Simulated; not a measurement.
# Charge state −1 of Lu_Sr-I_O in SrO (Fm-3m), part 2 of 2

How does the lattice of SrO (Fm-3m) respond to Lu_Sr-I_O at charge −1, and which states lie at the filling edge? The model is a cell of 54 host atoms with 1 Sr and 1 O taken out and 1 Lu and 1 I put in.

Plane-wave PAW DFT, r2SCAN; relaxation and single points of a defect supercell at fixed charge in a uniform background.

So far: The starting structure; Geometry, r2SCAN.

## (2) Geometry, r2SCAN (continued)

Level of this step: plane-wave PAW DFT, r2SCAN; relaxation of all atoms of a defect supercell at fixed charge in a uniform background; PAW set soft_1.

Relaxation path:

```
step  energy less that of the first step (eV)  largest force component (eV/Å)
   1                                   0.0000                          7.2143
   2                                  -4.1149                          2.2139
   3                                  -5.5808                          1.1391
   4                                  -5.8019                          1.6585
   5                                  -5.8935                          0.7141
   6                                  -5.9427                          0.2007
   7                                  -5.9478                          0.1073
   8                                  -5.9487                          0.0147
   9                                  -5.9487                          0.0147
```

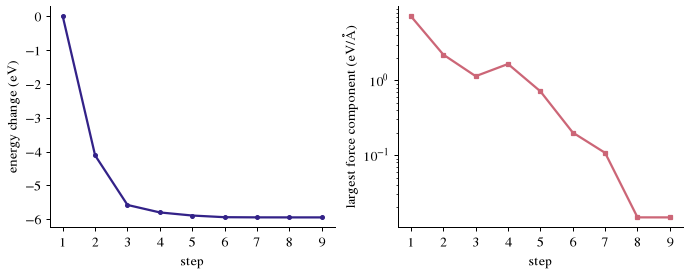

Energy and largest force along the relaxation.

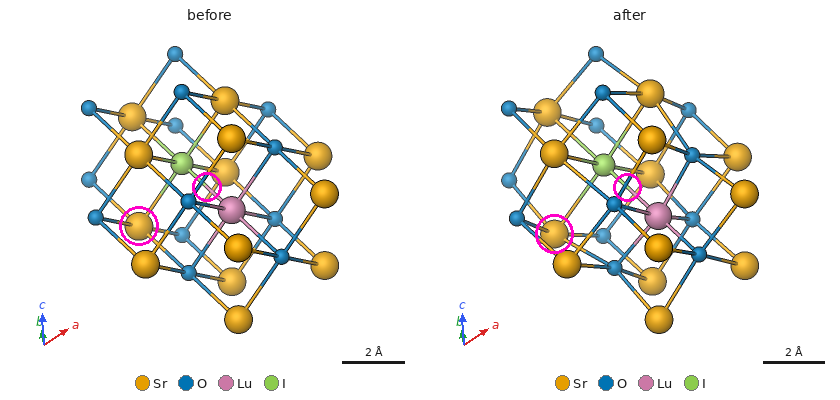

Before and after: the atoms that start within 5 Å of the centre. Sr15, which moves most, is ringed if it is among them. A ring with no atom in it marks the empty centre.

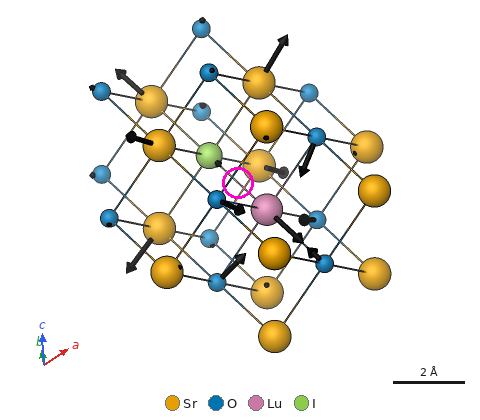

Displacements in the relaxation from the typed sites near the centre, exaggerated, the mean shift taken out; the longest in the cell stands for 0.32 Å. A ring marks the centre wherever it is empty.

The atoms that moved most (Å, from the sites as typed, ahead of the random displacement, the mean shift of all atoms taken out):

```
atom      dx      dy      dz  length
Sr15   0.019  -0.316   0.011   0.317
Sr29   0.010   0.316  -0.021   0.317
Sr11   0.019   0.011  -0.316   0.317
Sr33   0.010  -0.020   0.316   0.316
Lu27  -0.306   0.002   0.004   0.306
Sr17   0.296  -0.004  -0.005   0.296
 O34  -0.059   0.255  -0.016   0.263
 O30  -0.059  -0.017   0.250   0.258
```

The largest force component ends at 0.0147 eV/Å, within the tolerance of 0.02 eV/Å. The energy fell by 5.95 eV, counted from the randomly displaced start.

The atoms nearest to the centre after the run:

```
atom  distance (Å)
 I36         1.231
Lu27         1.601
 O34         2.688
 O30         2.694
 O52         2.697
 O48         2.697
Sr15         3.174
Sr33         3.174
Sr11         3.175
Sr29         3.176
```

## (3) Levels and charges at this geometry

The relaxed structure is kept and the sampling changed to a 2×2×2 shifted mesh. This run also reports how far each state near the gap is spread, and the spin density at the nuclei.

The sampling is now a 2×2×2 shifted mesh.

qm1_M1.point/input.yaml reads:

```yaml
crystal:
  checkpoint: "../qm1_M1.relax.run"
  host: checkpoint
total_charge: -1
basis:
  ecutwfc: 500
  xc_grid: 2
hamiltonian:
  xc: r2scan
  pseudopotentials: { kind: paw, paw: { folder: soft_1 } }
kpoints:
  mp_grid: { grid: [2, 2, 2], shift: [0.5, 0.5, 0.5] }
magnetization:
  spin_polarized: true
  initial_magnetization: 1
  spin_locking: { lock_magnetization: hard }
scf:
  occupations: { method: fermi_dirac, width: 0.01 }
  max_iter: 60
output:
  forces: true
  eigenvalues: true
  charged_corrections:
    epsilon: 3.86
    static_epsilon: 21.43
    defect_position: [0.416667, 0.583333, 0.583333]
  eigenstates: { localisation: true }
  populations: true
  efg: {}
  band_densities: [{ bands: [v1, v1] }, { bands: [c1, c1] }]
  write_density: true
  write_potential: true
  volumetric_format: npy
checkpoint:
  read: "../qm1_M1.relax.run"
  write: "../qm1_M1.point.run"
  compress: false
  write_wavefunctions: false
  write_every: 100000
```

On the command line:

```sh
$ dft run input.yaml --threads 4 --pin off --max-ram 15073MiB --backend cpu --events-out ev --progress --plain --runs-dir out
```

Numbers of over 12 decimals in the logs are rounded to 6 here.

Output:

```text
[...]
crystal.checkpoint: the structure is that of <dir>, a `relax` run, at its step 9: its result, under r2scan at a charge of -1 e; 54 atoms read, 0 with a starting moment; crystal.structure_sha256 for this input is
Lu: projections on atomic orbitals take those of the free atom [Kr 4d10] 4f14 5s2 5p6 5d1 6s2, of charge +0.00 (hamiltonian.pseudopotentials.projection_atoms); the dataset's partial waves leave at most 4.6e-5 of an orbital's norm unspanned inside its sphere
Sr, I, Lu: output.efg is read without spin–orbit coupling, which moves field gradients at and beside such atoms by some per cent and up to a factor of two; PAW files take it under magnetization.noncollinear and magnetization.spin_orbit
[...]
Crystal: 54 atoms, lattice volume = 927.516 Å³
Basis set: ecut = 500 eV, 23505 PW (Γ), exchange–correlation on 160×160×160 points (8 copies of the dense FFT grid, shifted against one another)
Bands: 284, of which v1, the nominal top of the filled ones, is band 230 counted from 1 (229 counted from 0)
Symmetry: 1 space group operations
[...]
k-points: 4 of 8 (time reversal used)
[...]
Stability of the state it starts from, as read at its close in the collinear treatment: not read, because the mixer in use, unlike msr1, does not test its closes by its own steps (another_mixer); its run was given moments
Starting moments: Σ|m| = 1 μB on 54 of 54 sites; this step starts from the density that it was given
[...]
SCF iter   1: F=—  HF=-129562.133569 eV  |F-HF|=—  |Δ(HF+E_count)|=         —  Δρ=7.02e-4 (↑7.02e-4 ↓6.83e-4)  dr2=2.38e-2  dr2_τ=1.06e-4  dr2_m=1.17e-3  M=1.000 μB ∫|m|=1.108 μB  β_m=1.20  ethr=5.09e-6  ⟨swp⟩=9.4  Hψ=20779  notcnv=0  defer=87
[...]
spin=Collinear: Kerker preconditioning applied to the charge; magnetization (m = ρ↑ − ρ↓) channel mixes plain (no charge-response kernel on spin).
SCF iter   2: F=—  HF=-129562.139216 eV  |F-HF|=—  |Δ(HF+E_count)|=   5.65e-3  Δρ=4.70e-4 (↑4.21e-4 ↓4.70e-4)  dr2=1.55e-2  dr2_τ=2.77e-5  dr2_m=6.38e-5  M=1.000 μB ∫|m|=1.096 μB  β_m=1.20  ethr=5.09e-6  ⟨swp⟩=6.6  Hψ=4543  notcnv=0  defer=3  κ⁻¹=1.0e0(r=1)
[...]
SCF iter  11: F=-129562.139735 eV  HF=-129562.139735 eV  |F-HF|=3.74e-9  |Δ(HF+E_count)|=   7.57e-9  Δρ=8.58e-7 (↑8.58e-7 ↓8.45e-7)  dr2=1.89e-8  dr2_τ=2.35e-10  dr2_m=1.72e-10  M=1.000 μB ∫|m|=1.088 μB  ethr=1.23e-11  ⟨swp⟩=10.0  Hψ=14040  notcnv=0
SCF 1 converged in 11 iterations: F = -129562.139735 eV  dr2 = 1.89e-8
[...]
this state was not tested for a lower state beside it, because the mixer in use, unlike msr1, does not test its closes by its own steps (another_mixer; see scf.mixing.algorithm and scf.lower_state_search)
SCF converged after 11 iterations
Magnetization: 1.0000 μB (230.0000 up, 229.0000 down)
Absolute magnetization: 1.0852 μB (∫|ρ↑−ρ↓|, with the PAW one-centre terms)
[...]
Per-site moments (μB) at R_I (Å): [(0.00833248, 1.052709), (-0.00176754, 0.980231), (0.0072536, 1.064258), [... 51 left out ...]
Free energy (F): -129562.139735 eV
[...]
Internal energy: -129562.131820 eV  (E = F + TS)
E sigma→0 (E₀):  -129562.135778 eV
Entropy (-TS):   -0.007915 eV (-0.147 meV/atom)
Fermi energy:    12.283800 (↑ 12.468388, ↓ 12.076804) eV
[...]
--- Forces (eV/Å), atoms counted from 1 ---
  atom   1  Sr     0.07180968    -0.04554897    -0.04467369
  atom   2  O     -0.02226597     0.01004175     0.00932941
  [... 8 atoms left out ...]
  atom  11  Sr    -0.00940808    -0.07258069     0.11074235
  [... 3 atoms left out ...]
  atom  15  Sr    -0.01129150     0.11621875    -0.07487702
  [... 11 atoms left out ...]
  atom  27  Lu     0.06940737    -0.04985186    -0.06014426
  [... 1 atom left out ...]
  atom  29  Sr     0.05169611    -0.10693361     0.12483315
  atom  30  O     -0.01829297     0.11549002    -0.02588479
  [... 2 atoms left out ...]
  atom  33  Sr     0.05309904     0.12137239    -0.10246628
  atom  34  O     -0.02305703    -0.04157569     0.11323250
  [... 1 atom left out ...]
  atom  36  I      0.00362349    -0.01284675    -0.01385402
  [... 11 atoms left out ...]
  atom  48  O     -0.00666981     0.02699095    -0.03628717
  [... 3 atoms left out ...]
  atom  52  O     -0.00725649    -0.03726606     0.02554291
  [... 2 atoms left out ...]
  max |Σ_I F_I| component: 1.15e-3 eV/Å
--- PAW observables at the nuclei: V_zz in 10²¹ V/m², potentials from the cell's mean, atoms counted from 1 ---
  [... 20 lines on atoms farther from the defect left out ...]
  atom  11  Sr V_zz =    -5.596452   η = 0.7074   by run symmetry: allowed
            electrostatic potential = -5511.700281 V   contact ρ = 414136.037884 e/Å³   contact ρ_s (e/Å³): all electrons -0.072902, valence -0.083269
  [... 6 lines on atoms farther from the defect left out ...]
  atom  15  Sr V_zz =    -5.618120   η = 0.7080   by run symmetry: allowed
[...]
atom  27  Lu V_zz =    +0.621331   η = 0.8640   by run symmetry: allowed
[...]
atom  29  Sr V_zz =    -5.591785   η = 0.7531   by run symmetry: allowed
[...]
atom  30  O  V_zz =    +2.050624   η = 0.2962   by run symmetry: allowed
[...]
atom  33  Sr V_zz =    -5.580033   η = 0.7626   by run symmetry: allowed
[...]
atom  34  O  V_zz =    +2.016143   η = 0.3018   by run symmetry: allowed
[...]
atom  36  I  V_zz =    +7.180332   η = 0.1189   by run symmetry: allowed
[...]
atom  48  O  V_zz =    +2.002229   η = 0.2624   by run symmetry: allowed
[...]
atom  52  O  V_zz =    +1.992574   η = 0.2621   by run symmetry: allowed
[...]
--- Charged-cell corrections in eV (Makov–Payne, q = -1.000 e, ε = 3.860 of the electrons, 21.430 with the ions) ---
[...]
E_corr1          = +0.552417  (monopole, q²α_M/2εL)
  F Makov-Payne    = n/a  (the rows are of the electrons' constant alone; dft place-levels tells what screens the charge)
[...]
--- Band table (eV; the first three rows and the last of 8) ---
[...]
[... further k-points left out ...]
--- Löwdin populations: 54 sites ---
  site symbol       q [e]    m [muB]
     0     Sr      8.3275     0.0011
     1      O      7.3714    -0.0026
  [... 8 atoms left out ...]
    10     Sr      8.3246     0.0022
  [... 3 atoms left out ...]
    14     Sr      8.3245     0.0022
  [... 11 atoms left out ...]
    26     Lu     24.4493     0.0617
  [... 1 atom left out ...]
    28     Sr      8.3244     0.0018
    29      O      7.1954    -0.0005
  [... 2 atoms left out ...]
    32     Sr      8.3244     0.0018
    33      O      7.1931    -0.0005
  [... 1 atom left out ...]
    35      I     17.3721    -0.0022
  [... 11 atoms left out ...]
    47      O      7.1945    -0.0000
  [... 3 atoms left out ...]
    51      O      7.1939    -0.0000
  [... 2 atoms left out ...]
  spilling = 0.021993 (of n_electrons = 459.000000)
--- Band densities, each state counted as filled ---
  window                                       electrons  max residual (eV)  cut levels
  bands: [v1, v1]                    1.000000 + 1.000000             1.6e-4           0
  bands: [c1, c1]                    1.000000 + 1.000000             2.1e-4           0
```

Run time: 5.5 min. Hardware: 4 threads of Arm Neoverse V2, shared host; peak memory 6.9 GiB; 21 min of CPU time.

In the SCF lines HF is the Harris–Foulkes energy and dr2 the Hartree energy of the density residual, in eV; the loop may stop once dr2 is under the threshold and the program's other checks hold. Hψ counts applications of the Hamiltonian.

Under r2SCAN at a 2×2×2 shifted mesh the largest force component on this structure is 0.12 eV/Å, so it isn't at rest in these settings.

From eigenstates.tsv, first k-point; energies on the run's zero. The participation number counts the atoms that a state is spread over, of 54; bands count from 0.

```
spin  band  energy (eV)  occupation  participation  largest share on  share
down   223        7.843        1.00           19.5               O50   0.09
down   224        7.850        1.00           11.7               O10   0.17
down   225        7.867        1.00           11.7               O28   0.14
down   226        7.928        1.00           12.9               O10   0.14
down   227        7.943        1.00           17.1               O10   0.10
down   228       12.054        0.90           47.4              Sr33   0.03
down   229       12.099        0.10           46.8               Sr5   0.03
down   230       12.222        0.00           44.2               I36   0.05
down   231       12.525        0.00           45.1               I36   0.04
down   232       12.528        0.00           46.6              Sr33   0.04
down   233       12.782        0.00           50.8              Sr41   0.03
  up   226        7.928        1.00           12.9               O10   0.14
  up   227        7.942        1.00           17.1               O10   0.10
  up   228       12.000        1.00           47.2              Sr17   0.03
  up   229       12.048        1.00           46.5               Sr5   0.03
  up   230       12.171        1.00           43.6               I36   0.05
  up   231       12.475        0.34           46.5              Sr29   0.04
  up   232       12.477        0.30           45.0               I36   0.04
  up   233       12.735        0.00           50.6              Sr41   0.03
  up   234       12.802        0.00           46.5               Sr3   0.03
  up   235       13.040        0.00           48.0              Sr11   0.03
  up   236       13.115        0.00           47.7               Sr5   0.04
```

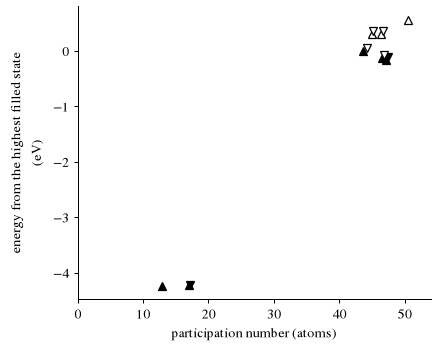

States next to the filling edge at the first k-point: energy against spread. Filled marks are occupied, open marks empty; triangles up and down are the spins.

Löwdin populations of the atoms near the centre, and their excess over far atoms of the same element, which can also hold differences between inequivalent host sites (the log counts sites from 0):

```
atom  distance from the centre (Å)  electrons  excess
 I36                          1.23     17.372       -
Lu27                          1.60     24.449       -
 O34                          2.69      7.193  -0.179
 O30                          2.69      7.195  -0.177
 O52                          2.70      7.194  -0.179
 O48                          2.70      7.195  -0.178
Sr15                          3.17      8.324  -0.003
Sr33                          3.17      8.324  -0.003
```

The atoms' spheres hold 0.24 of the 1 μB, none over 0.02 μB.

Isotropic hyperfine couplings from the contact spin densities (Fermi contact term with core polarisation, no dipolar part), the largest:

```
atom  isotope  distance from the centre (Å)  contact spin density (e/Å³)  A (MHz)
 I36     127I                          1.23                       -0.416    -55.5
Lu27    175Lu                          1.60                       -0.180    -13.6
Sr17     87Sr                          4.16                       -0.104      3.0
Sr13     87Sr                          5.32                      -0.0806      2.3
 Sr5     87Sr                          5.31                      -0.0806      2.3
Sr41     87Sr                          5.32                      -0.0782      2.3
Sr49     87Sr                          5.31                      -0.0781      2.2
Sr11     87Sr                          3.17                      -0.0729      2.1
Sr29     87Sr                          3.18                      -0.0729      2.1
Sr33     87Sr                          3.17                      -0.0728      2.1
```

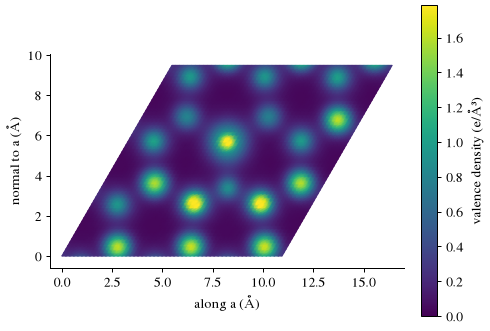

Valence density in the ac plane at fractional y = 0.583, through the centre. It is the smooth field of the valence electrons, not physical close to the nuclei.

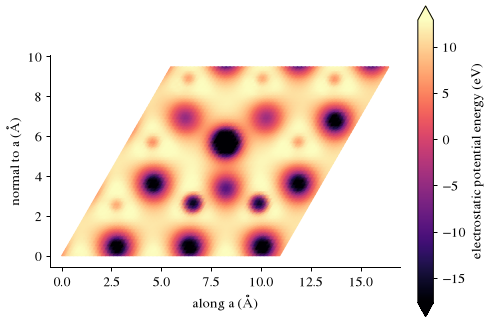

Electrostatic potential energy in the ac plane at fractional y = 0.583, through the centre. With pseudopotentials it is smooth inside the atoms' cores, unlike the true potential.

From the caveats of place-levels on the r2SCAN run of this state at a 2×2×2 shifted mesh, each cut to its opening words:

- charge −1 (1 μB): it parts from the run at its places by a charge that spreads by about 3.6 Å along one vector (1.5 Å or more is wide), by its potential at epsilon 3.86, taken [...]
- charge −1 (1 μB): a band-filling correction moves a carrier to the host's band edge, which changes its energy by -0.500 eV
- charge −1 (1 μB): its alignment with the host at atomic sites is doubtful: the cell is too small to show whether the defect's potential has decayed: take a larger one
- charge −1 (1 μB): the host's ions (past the first shell or, of a walk that freed a part, those that it held) aren't shown at rest: they stand up to 0.289 Å off their sites, 0.61 [...]
- charge −1 (1 μB): the far atoms show a dipole or second moment of the defect's charge, for which the correction takes or leaves out 4.209 eV: further moments aren't read, and [...]
- charge −1 (1 μB): its moments are held at its close (magnetization.spin_locking), by a field of 0.196 eV a Bohr magneton, and its energy and levels are of the state that this [...]
- charge −1 (1 μB): flagged: stability check not made

## (4) What came out

```
charge                                                                 : −1
total moment                                                           : 1.00 μB, locked in the input
energy gained in the first finished relaxation of this state as set up : 5.95 eV, from the randomly displaced start
largest displacement from the ideal sites                              : 0.32 Å
atoms nearest to the centre                                            : I 1.23, Lu 1.60, O 2.69, O 2.69, O 2.70, O 2.70 Å
states at the filling edge                                             : filled in part
```

At charge −1 the cell relaxes by 5.95 eV from its start (a figure that depends in part on that start) in its first finished relaxation; after the last one (r2SCAN) atoms stand up to 0.32 Å from the ideal sites. place-levels (r2SCAN) holds charge −1 at 1 μB, and puts (0/−1) at 3.80 eV (with band filling) (no change of the lowest state) above the valence top, with a gap of 3.80 eV. The energy fell by 5.949 eV from the randomly displaced start; against the sites as typed, Sr15 ends farthest off, by 0.32 Å, once the mean shift is taken out. Against a neutral run at the same places, place-levels reads the difference in charge as wide (3.58 Å where it is widest against the cell, wide from 1.55 Å); the carrier so read can be that of either run. Under r2SCAN at a 2×2×2 shifted mesh, some levels at the filling edge are filled in part, under a smearing of 0.01 eV. Under r2SCAN at a 2×2×2 shifted mesh, the place-levels run that reads this state adds a band-filling term of -0.50 eV, which it does where it finds carriers beyond a band edge of the host. Under r2SCAN the spin or a carrier reads as spread out; as far as it is, those hyperfine couplings shrink as the cell grows and aren't those of a centre alone. Keep in mind: r2SCAN makes the gap too small and tends to spread out bound carriers; spin–orbit coupling, which can matter with heavy atoms, is left out; force components of up to 0.12 eV/Å remain in a run at the final settings.

[Logs are printed without paths, hosts, clocks, repeated set-up lines and the standing remarks that a program may print on its own settings, such as how far it seeks lower states.]

[Hosts, paths, dates, database ids (printed as entryN), source tags and the programs' standing remarks are cut or masked in the printed files.]

[A defect's name tells the site on which it was built; relaxed atoms can leave that site.]

[For some hosts the program warned that the k-mesh of the response run may be too coarse for force constants and the static dielectric constant; such warnings are not shown here.]
